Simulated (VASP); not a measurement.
**MnAs: accuracy against cost in the precision settings and smearing**

A convergence test on MnAs: the precision settings and smearing. The atoms are off their equilibrium sites, so that forces can be compared too. The series runs use r2SCAN. The precision settings tried: PREC = Low; PREC = Medium; PREC = Normal; PREC = Single; PREC = Accurate; LREAL = Auto; ADDGRID = .TRUE.; LASPH = .FALSE.. The smearing tried: ISMEAR = -1, SIGMA = 0.01; ISMEAR = -1, SIGMA = 0.05; ISMEAR = -1, SIGMA = 0.1; ISMEAR = -1, SIGMA = 0.2; ISMEAR = -1, SIGMA = 0.5; ISMEAR = 2, SIGMA = 0.01; ISMEAR = 2, SIGMA = 0.05; ISMEAR = 2, SIGMA = 0.1; ISMEAR = 2, SIGMA = 0.2; ISMEAR = 2, SIGMA = 0.5; ISMEAR = -5. The atoms of the start are displaced at random from the sites of a P6_3/mmc cell.

Calculated with VASP 6.6.1; r2SCAN, spin-polarised from a ferromagnetic start; plane waves and PAW (Mn_pv, As).

The database entry behind the starting cell differs from later determinations by our own check (0.1 to 0.3 % short, probably kX units), so it need not match the best structure at ambient conditions.

## (1) The structure

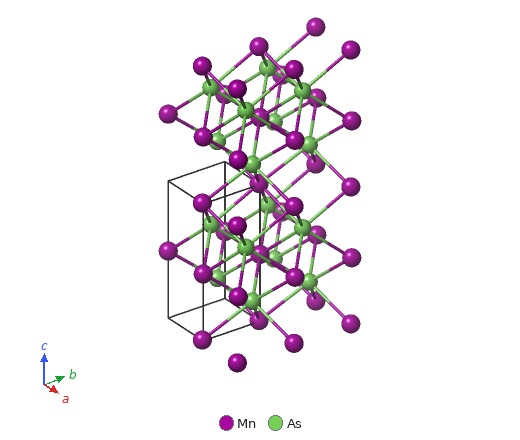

Start, viewed slightly off an axis; manganese purple, arsenic green. 2×2×2 cells are drawn. Bonds to atoms that aren't drawn are left out. Some periodic images of atoms are drawn too.

## (2) Precision settings: PREC = Low

PREC sets the FFT grids, and LREAL, ADDGRID and LASPH trade speed for accuracy. r2SCAN adds the kinetic-energy density, costs more than a GGA and is run with LASPH.

File INCAR:

```
SYSTEM = MnAs
PREC = Low
ENCUT = 400
EDIFF = 1E-06
NELM = 100
ISMEAR = -1
SIGMA = 0.05
LREAL = .FALSE.
ALGO = Normal
METAGGA = R2SCAN
LASPH = .TRUE.
NBANDS = 31
ISPIN = 2
MAGMOM = 4 4 0 0
LMAXMIX = 4
LORBIT = 11
LWAVE = .FALSE.
LCHARG = .FALSE.
KPAR = 4
ISIF = 2
```

File POSCAR:

```
MnAs
1.0
    3.7100000000      0.0000000000      0.0000000000
   -1.8550000000      3.2129542480      0.0000000000
    0.0000000000      0.0000000000      5.6910000000
Mn As
2 2
Direct
   -0.0158880000     -0.0068890000      0.0043680000
   -0.0017710000      0.0011670000      0.4881950000
    0.3282850000      0.6624690000      0.2497570000
    0.6722340000      0.3383770000      0.7462510000
```

File KPOINTS:

```
Automatic mesh
0
Gamma
8 8 5
0 0 0
```

The projector-augmented-wave data sets are Mn_pv and As (PBE family, release 64).

The run is started by

```
$ mpirun -np 4 vasp_std
```

The log of the run:

```text
[banner, memory and clock lines left out]
running    4 mpi-ranks, on    1 nodes
 distrk:  each k-point on    1 cores,    4 groups
 distr:  one band on    1 cores,    1 groups

 POSCAR found type information on POSCAR MnAs
 POSCAR found :  2 types and       4 ions
|                                                                             |
|               ----> ADVICE to this user running VASP <----                  |
|                                                                             |
|     You enforced a specific xc type in the INCAR file but a different       |
|     [... a line on the potential file left out ...]
|     I HOPE YOU KNOW WHAT YOU ARE DOING!                                     |
|                                                                             |

 LDA part: xc-table for (None), standard interpolation
 POSCAR, INCAR and KPOINTS ok, starting setup
 FFT: planning ... GRIDC
 FFT: planning ... GRID_SOFT
 FFT: planning ... GRID
 WAVECAR not read
 entering main loop
       N       E                     dE             d eps       ncg     rms          rms(c)
DAV:   1     0.283759109489E+03    0.28376E+03   -0.17239E+04 20736   0.110E+03
DAV:   2    -0.506508674283E+02   -0.33441E+03   -0.31780E+03 20634   0.341E+02
DAV:   3    -0.687721701663E+02   -0.18121E+02   -0.17831E+02 23792   0.891E+01
DAV:   4    -0.690414416857E+02   -0.26927E+00   -0.26903E+00 21545   0.109E+01
DAV:   5    -0.690454675834E+02   -0.40259E-02   -0.40258E-02 23814   0.141E+00    0.181E+01
DAV:   6    -0.624645216696E+02    0.65809E+01   -0.26521E+01 21999   0.575E+01    0.206E+01
DAV:   7    -0.605569583064E+02    0.19076E+01   -0.69110E+00 22223   0.301E+01    0.704E+00
DAV:   8    -0.608285167152E+02   -0.27156E+00   -0.44055E-01 22839   0.523E+00    0.446E+00
DAV:   9    -0.608242360285E+02    0.42807E-02   -0.32784E-01 22615   0.678E+00    0.330E+00
DAV:  10    -0.608278809258E+02   -0.36449E-02   -0.11400E-01 22899   0.419E+00    0.143E+00
DAV:  11    -0.608516364493E+02   -0.23756E-01   -0.25995E-02 21999   0.139E+00    0.450E-01
DAV:  12    -0.608526995610E+02   -0.10631E-02   -0.29866E-03 22866   0.382E-01    0.140E-01
DAV:  13    -0.608527374614E+02   -0.37900E-04   -0.46681E-04 22883   0.282E-01    0.826E-02
DAV:  14    -0.608527049896E+02    0.32472E-04   -0.14064E-04 21791   0.159E-01    0.414E-02
DAV:  15    -0.608527331540E+02   -0.28164E-04   -0.30424E-05 22054   0.704E-02    0.113E-02
DAV:  16    -0.608527408253E+02   -0.76713E-05   -0.26784E-06 19556   0.172E-02    0.553E-03
DAV:  17    -0.608527406509E+02    0.17444E-06   -0.73773E-07 11374   0.630E-03
   1 F= -.60852741E+02 E0= -.60847168E+02  d E =-.111452E-01  mag=     7.2106
```

Run time: 95 s. Hardware: 4 MPI ranks of Intel Xeon 6975P-C (Granite Rapids), shared host; peak memory 1.5 GiB; 6.3 min of CPU time.

The logs omit lines about the potential files and the build; timing stands in the text.

OUTCAR, selected parts (step 2):

```text
ion  position               nearest neighbor table
   1  0.984  0.993  0.004-   3 2.53   3 2.56   4 2.57   4 2.57   3 2.58   4 2.65   2 2.75   2 2.94

  LATTYP: Found a hexagonal cell.
 ALAT       =     3.7100000000
 C/A-ratio  =     1.5339622642

 Subroutine GETGRP returns: Found  1 space group operations
 (whereof  1 operations were pure point group operations)

The static configuration has the point symmetry C_1 .

 Found    162 irreducible k-points:

   k-points           NKPTS =    162   k-points in BZ     NKDIM =    162   number of bands    NBANDS=     31

   dimension x,y,z NGX =    18 NGY =   18 NGZ =   28
   dimension x,y,z NGXF=    24 NGYF=   24 NGZF=   36

   ENCUT  =  400.0 eV  29.40 Ry    5.42 a.u.   6.05  6.05  9.28*2*pi/ulx,y,z

   NELECT =      36.0000    total number of electrons

 k-points in reciprocal lattice and weights: Automatic mesh
   0.00000000  0.00000000  0.00000000       0.003
   0.12500000  0.00000000  0.00000000       0.006
   0.00000000  0.12500000  0.00000000       0.006
  -0.12500000  0.12500000  0.00000000       0.006
   0.25000000  0.00000000  0.00000000       0.006
   0.00000000  0.25000000  0.00000000       0.006
  -0.25000000  0.25000000  0.00000000       0.006
   0.37500000  0.00000000  0.00000000       0.006
   0.00000000  0.37500000  0.00000000       0.006
[...]
0.25000000  0.37500000  0.40000000       0.006
  -0.37500000 -0.37500000  0.40000000       0.006

 average (electrostatic) potential at core
       1 -73.5615       2 -73.5710       3 -52.3033       4 -52.2449

 E-fermi :   6.8952

 spin component 1
 k-point     1 :       0.0000    0.0000    0.0000
  band No.  band energies     occupation
    ...
     15       3.2536      1.00000
     16       3.2605      1.00000
     17       4.0776      1.00000
     18       4.0833      1.00000
     19       5.3947      1.00000
     20       7.2893      0.00038
     21       7.4269      0.00002
     22       8.3758      0.00000
     23       9.3947      0.00000
     24       9.4853      0.00000
    ...

 k-point     2 :       0.1250    0.0000    0.0000
  band No.  band energies     occupation
    ...
     17       4.0101      1.00000
     18       4.0720      1.00000
     19       5.3619      1.00000
     20       6.2304      1.00000
     21       6.8879      0.53608
     22       8.3161      0.00000
     23       8.5549      0.00000
     24       9.5130      0.00000
     25      12.0315      0.00000
     26      13.2894      0.00000
    ...

 k-point     3 :       0.0000    0.1250    0.0000
  band No.  band energies     occupation
    ...
     16       3.3201      1.00000
     17       4.0039      1.00000
     18       4.0764      1.00000
     19       5.3602      1.00000
     20       6.1269      1.00000
     21       6.9877      0.13577
     22       8.3900      0.00000
     23       8.5728      0.00000
     24       9.4368      0.00000
     25      12.0010      0.00000
    ...

 k-point     4 :      -0.1250    0.1250    0.0000
  band No.  band energies     occupation
    ...
     16       3.3207      1.00000
     17       4.0048      1.00000
     18       4.0763      1.00000
     19       5.3615      1.00000
     20       6.1619      1.00000
     21       6.9538      0.23630
     22       8.3614      0.00000
     23       8.5634      0.00000
     24       9.4686      0.00000
     25      12.0147      0.00000
    ...

 k-point     5 :       0.2500    0.0000    0.0000
  band No.  band energies     occupation
    ...
     17       3.8910      1.00000
     18       4.0585      1.00000
     19       4.7475      1.00000
     20       5.2361      1.00000
     21       5.9949      1.00000
     22       6.9601      0.21439
     23       8.5687      0.00000
     24       9.6263      0.00000
     25      11.9042      0.00000
     26      13.1542      0.00000
    ...

 k-point     6 :       0.0000    0.2500    0.0000
  band No.  band energies     occupation
    ...
     17       3.8834      1.00000
     18       4.0624      1.00000
     19       4.6730      1.00000
     20       5.2239      1.00000
     21       6.0614      1.00000
     22       7.0114      0.08902
     23       8.6490      0.00000
     24       9.5594      0.00000
     25      11.9135      0.00000
     26      12.9883      0.00000
    ...

  Total        0.7744113      0.9022378      0.6700219     -0.0387878     -0.0622214     -0.0575524
  in kB       18.2900638     21.3090737     15.8245922     -0.9160915     -1.4695456     -1.3592731
  external PRESSURE =      18.4745766 kB  Pullay stress =       0.0000000 kB

  energy-cutoff  :      400.00
  volume of cell :       67.84
      direct lattice vectors                 reciprocal lattice vectors
     3.710000000  0.000000000  0.000000000     0.269541779  0.155620019  0.000000000
    -1.855000000  3.212954248  0.000000000     0.000000000  0.311240037  0.000000000
     0.000000000  0.000000000  5.691000000     0.000000000  0.000000000  0.175716043

 POSITION                                       TOTAL-FORCE (eV/Angst)
 -----------------------------------------------------------------------------------
      1.80883      3.19082      0.02486         0.475619      0.263185     -0.729319
      3.70126      0.00375      2.77832         0.064198     -0.083188      0.859701
     -0.01094      2.12848      1.42137        -0.206650      0.014564     -0.126408
      1.86630      1.08719      4.24691        -0.333167     -0.194562     -0.003975
 -----------------------------------------------------------------------------------
    total drift:                                0.380307      0.120040      0.005625

  FREE ENERGIE OF THE ION-ELECTRON SYSTEM (eV)
  ---------------------------------------------------
  free  energy   TOTEN  =       -60.8527406509 eV

  energy  without entropy=      -60.8415954862  energy(sigma->0) =      -60.84716807

 total charge
# of ion       s       p       d       tot
------------------------------------------
    1        0.300   6.251   4.987  11.539
    2        0.304   6.258   4.991  11.554
    3        1.232   1.606   0.049   2.887
    4        1.237   1.571   0.042   2.850
--------------------------------------------------
tot          3.073  15.687  10.070  28.830

 magnetization (x)
# of ion       s       p       d       tot
------------------------------------------
    1        0.042   0.034   3.653   3.729
    2        0.042   0.035   3.622   3.699
    3        0.017  -0.188   0.010  -0.160
    4        0.020  -0.199   0.008  -0.171
--------------------------------------------------
tot          0.122  -0.318   7.293   7.097

[... 6 further parts left out ...]
```

The magnetic state follows from one typed start and may not be the lowest. The k-mesh is coarse for a metal. The PAW data sets were made with PBE, which is usual practice but a small mismatch for other functionals.

Numbers from this step:

```
SCF cycles                                        : 17
electrons                                         : 36
bands                                             : 31
irreducible k-points                              : 162
symmetry operations                               : 1
free energy (TOTEN)                               : -60.8527 eV
energy at zero smearing                           : -60.8472 eV
Fermi energy                                      : 6.895 eV
pressure                                          : 1.847 GPa
moment of the cell, from the last line of the log : 7.211 μB
metallic                                          : yes
```

Spin moment in the PAW sphere by atom:

```
atom  spin moment in the PAW sphere (μB)
 Mn1                                3.73
 Mn2                                3.70
 As3                               -0.16
 As4                               -0.17
```

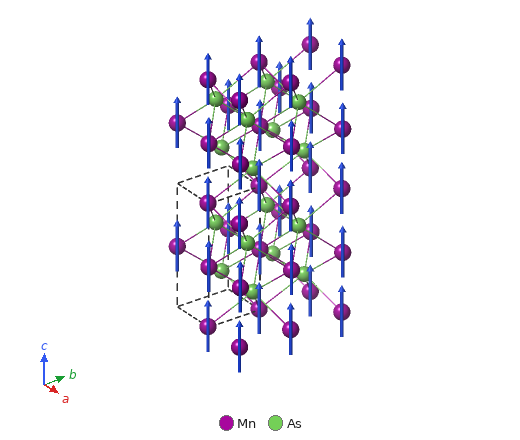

Spin moment in the PAW sphere as arrows, the longest 3.73 μB. Up and down stand for the sign. Arrows give size and sign along the axis of quantisation, drawn up and down the page. Bonds to atoms that aren't drawn are left out. 2×2×2 cells are drawn. Some periodic images of atoms are drawn too.

The series starts at -15.2118 eV an atom and 1.85 GPa, after 17 cycles in 95 s.

## (3) Precision settings: PREC = Medium

INCAR, as its differences from that of step 2:

```diff
@@ -1,3 +1,3 @@
 SYSTEM = MnAs
-PREC = Low
+PREC = Medium
 ENCUT = 400
```

POSCAR is that of step 2.

KPOINTS is that of step 2.

The run is started by

```
$ mpirun -np 4 vasp_std
```

The log of the run:

```text
[banner, memory and clock lines left out]
running    4 mpi-ranks, on    1 nodes
[...]
[... a notice as in an earlier step ...]

 LDA part: xc-table for (None), standard interpolation
 POSCAR, INCAR and KPOINTS ok, starting setup
[...]
entering main loop
       N       E                     dE             d eps       ncg     rms          rms(c)
DAV:   1     0.283758410301E+03    0.28376E+03   -0.17239E+04 20736   0.110E+03
DAV:   2    -0.506517281722E+02   -0.33441E+03   -0.31780E+03 20634   0.341E+02
DAV:   3    -0.687731434734E+02   -0.18121E+02   -0.17831E+02 23792   0.891E+01
DAV:   4    -0.690424323801E+02   -0.26929E+00   -0.26905E+00 21545   0.109E+01
[...]
DAV:  15    -0.608350120966E+02   -0.27832E-04   -0.30274E-05 21973   0.701E-02    0.115E-02
DAV:  16    -0.608350202239E+02   -0.81273E-05   -0.26609E-06 19648   0.170E-02    0.562E-03
DAV:  17    -0.608350200910E+02    0.13292E-06   -0.74697E-07 11402   0.629E-03
   1 F= -.60835020E+02 E0= -.60829429E+02  d E =-.111822E-01  mag=     7.2122
```

Run time: 97 s. Hardware: 4 MPI ranks; peak memory 1.5 GiB; 6.4 min of CPU time.

Parts of OUTCAR (step 3):

```text
  Total        0.7390012      0.9761771      0.5735214     -0.0746427     -0.0561039     -0.0746325
  in kB       17.4537486     23.0553731     13.5454420     -1.7629123     -1.3250629     -1.7626731
  external PRESSURE =      18.0181879 kB  Pullay stress =       0.0000000 kB

 POSITION                                       TOTAL-FORCE (eV/Angst)
 -----------------------------------------------------------------------------------
      1.80883      3.19082      0.02486         0.373535      0.201872     -0.640716
      3.70126      0.00375      2.77832         0.069172     -0.050581      0.744500
     -0.01094      2.12848      1.42137        -0.161098      0.028121     -0.109038
      1.86630      1.08719      4.24691        -0.281609     -0.179413      0.005255
 -----------------------------------------------------------------------------------
    total drift:                                0.192923      0.073246     -0.042481

  FREE ENERGIE OF THE ION-ELECTRON SYSTEM (eV)
  ---------------------------------------------------
  free  energy   TOTEN  =       -60.8350200910 eV

  energy  without entropy=      -60.8238378739  energy(sigma->0) =      -60.82942898

 magnetization (x)
# of ion       s       p       d       tot
------------------------------------------
    1        0.042   0.034   3.653   3.729
    2        0.042   0.035   3.623   3.700
    3        0.017  -0.187   0.010  -0.159
    4        0.020  -0.199   0.008  -0.170
--------------------------------------------------
tot          0.122  -0.317   7.294   7.099

[... 2 parts as in an earlier step ...]

[... 1 further part left out ...]
[key lines of the parts left out:]
E-fermi :   6.8962
```

Against the first of the series the energy moves by +4.43 meV an atom and the pressure by -0.05 GPa, after 17 cycles in 97 s.

## (4) Precision settings: PREC = Normal

INCAR, as its differences from that of step 3:

```diff
@@ -1,3 +1,3 @@
 SYSTEM = MnAs
-PREC = Medium
+PREC = Normal
 ENCUT = 400
```

POSCAR is that of step 3.

KPOINTS is that of step 3.

The run is started by

```
$ mpirun -np 4 vasp_std
```

The log of the run:

```text
[... set-up lines as in an earlier step ...]
 entering main loop
       N       E                     dE             d eps       ncg     rms          rms(c)
DAV:   1     0.283760680232E+03    0.28376E+03   -0.17239E+04 20736   0.110E+03
DAV:   2    -0.506501403312E+02   -0.33441E+03   -0.31780E+03 20634   0.341E+02
DAV:   3    -0.687716287852E+02   -0.18121E+02   -0.17831E+02 23792   0.891E+01
DAV:   4    -0.690409188567E+02   -0.26929E+00   -0.26905E+00 21545   0.109E+01
[...]
DAV:  17    -0.608270137078E+02    0.12845E-05   -0.68613E-07 11199   0.591E-03    0.186E-03
DAV:  18    -0.608270160952E+02   -0.23874E-05   -0.16231E-07 10709   0.328E-03    0.754E-04
DAV:  19    -0.608270157201E+02    0.37516E-06   -0.22256E-08 10499   0.118E-03
   1 F= -.60827016E+02 E0= -.60821404E+02  d E =-.112225E-01  mag=     7.2131
```

Wall time 1.8 min (4 MPI ranks); peak memory 1.5 GiB.

OUTCAR, selected parts (step 4):

```text
  Total        0.6756142      0.9403650      0.4720789     -0.0716402     -0.0447617     -0.0208413
  in kB       15.9566709     22.2095628     11.1495709     -1.6919996     -1.0571817     -0.4922294
  external PRESSURE =      16.4386015 kB  Pullay stress =       0.0000000 kB

 POSITION                                       TOTAL-FORCE (eV/Angst)
 -----------------------------------------------------------------------------------
      1.80883      3.19082      0.02486         0.281269      0.141898     -0.677867
      3.70126      0.00375      2.77832         0.086831     -0.020844      0.733112
     -0.01094      2.12848      1.42137        -0.126712      0.041306     -0.085447
      1.86630      1.08719      4.24691        -0.241388     -0.162359      0.030203
 -----------------------------------------------------------------------------------
    total drift:                                0.031211      0.006760     -0.147388

  FREE ENERGIE OF THE ION-ELECTRON SYSTEM (eV)
  ---------------------------------------------------
  free  energy   TOTEN  =       -60.8270157201 eV

  energy  without entropy=      -60.8157932456  energy(sigma->0) =      -60.82140448

 magnetization (x)
# of ion       s       p       d       tot
------------------------------------------
    1        0.042   0.034   3.653   3.730
    2        0.042   0.035   3.623   3.701
    3        0.017  -0.187   0.010  -0.159
    4        0.020  -0.199   0.008  -0.171
--------------------------------------------------
tot          0.122  -0.317   7.295   7.100

[... 2 parts as in an earlier step ...]

[... 1 further part left out ...]
[key lines of the parts left out:]
E-fermi :   6.8966
```

Against the first of the series the energy moves by +6.44 meV an atom and the pressure by -0.20 GPa, after 19 cycles in 1.8 min.

(Part 1 of 4 ends here.)

[Lines on the potential files, build, host, timing and source positions are cut from VASP's logs without a mark.]

[Logs are printed without paths, hosts, clocks, repeated set-up lines and the standing remarks that a program may print on its own settings, such as how far it seeks lower states.]

[Hosts, paths, dates, database ids (printed as entryN), source tags and the programs' standing remarks are cut or masked in the printed files.]

[A measured line is paired with the nearest computed mode of its activity, which favours agreement.]

[In band tables of VASP the shares of atoms and orbitals are scaled to a sum of 1 inside the atoms' spheres.]
